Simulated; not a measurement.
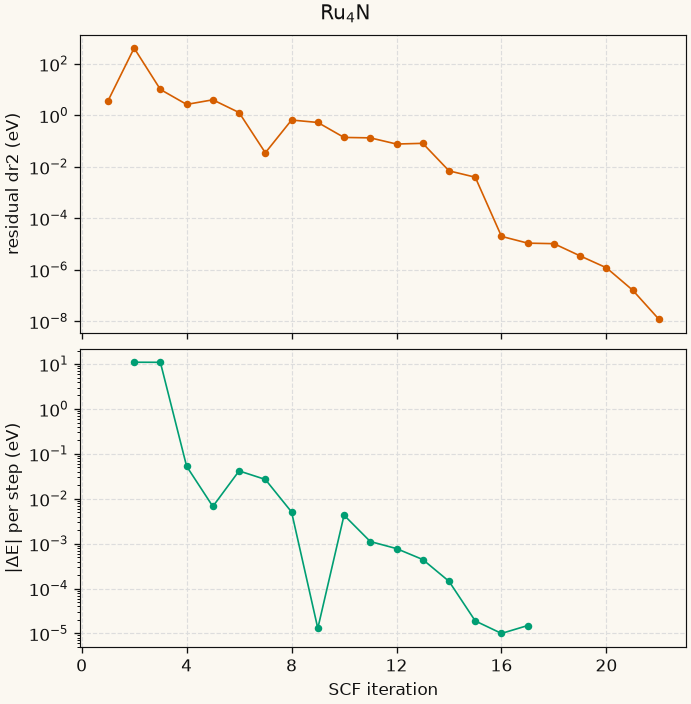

The plot shows the SCF iterations of a calculation: density residual dr2, step-to-step change of the Harris–Foulkes energy. Energy differences below 3 × 10⁻⁶ eV aren't drawn. The starting density is a sum of atomic densities corrected by a trained network.

Ru4N (slab, 5 atoms in the cell), run with an electronic-structure code.

```
crystal:
  lattice:
    - [2.6895239995, 0.0, 0.0]
    - [-1.3447619997, 2.3291961076, 0.0]
    - [0.0, 0.0, 25.3778814273]
  atoms:
    - { symbol: Ru, position: [0.6666666667, 0.3333333333, 0.334937336] }
    - { symbol: Ru, position: [0.3333333333, 0.6666666667, 0.418709517] }
    - { symbol: Ru, position: [0.6666666667, 0.3333333333, 0.50213824] }
    - { symbol: Ru, position: [0.3333333333, 0.6666666667, 0.5831116147] }
    - { symbol: "N", position: [0.6666666667, 1.3333333333, 0.7095848941] }
basis:
  ecutwfc: 420
  xc_grid: 2
kpoints:
  mp_grid: { grid: [12, 12, 1] }
hamiltonian:
  xc: pbesol
scf:
  occupations: { method: cold, width: 0.005 }
output:
  forces: true
  eigenvalues: true
  stress: true
efield:
  axis: 3
  dipole_correction: true
  ramp_width: 0.04
```

Run as:
```bash
dft run input.yaml --threads 1 --pin off --max-ram 2560MiB --backend cpu --events-out ev --progress --plain --runs-dir out
```

**Did the calculation converge?**

Converged, in 22 iterations. The residual falls unevenly and jumps up by a factor of two or more twice on the way down, most sharply at step 2 (by a factor of about 100).

**What is the residual at the start and at the end?**

It starts near 4 and ends near 10⁻⁸ eV.

Run time: the run behind this (5 atoms in its input) took 13 s on one thread of AMD EPYC 7R13 (Zen 3), with a peak memory of 0.44 GiB. The host was shared with other jobs. The program was a development build.
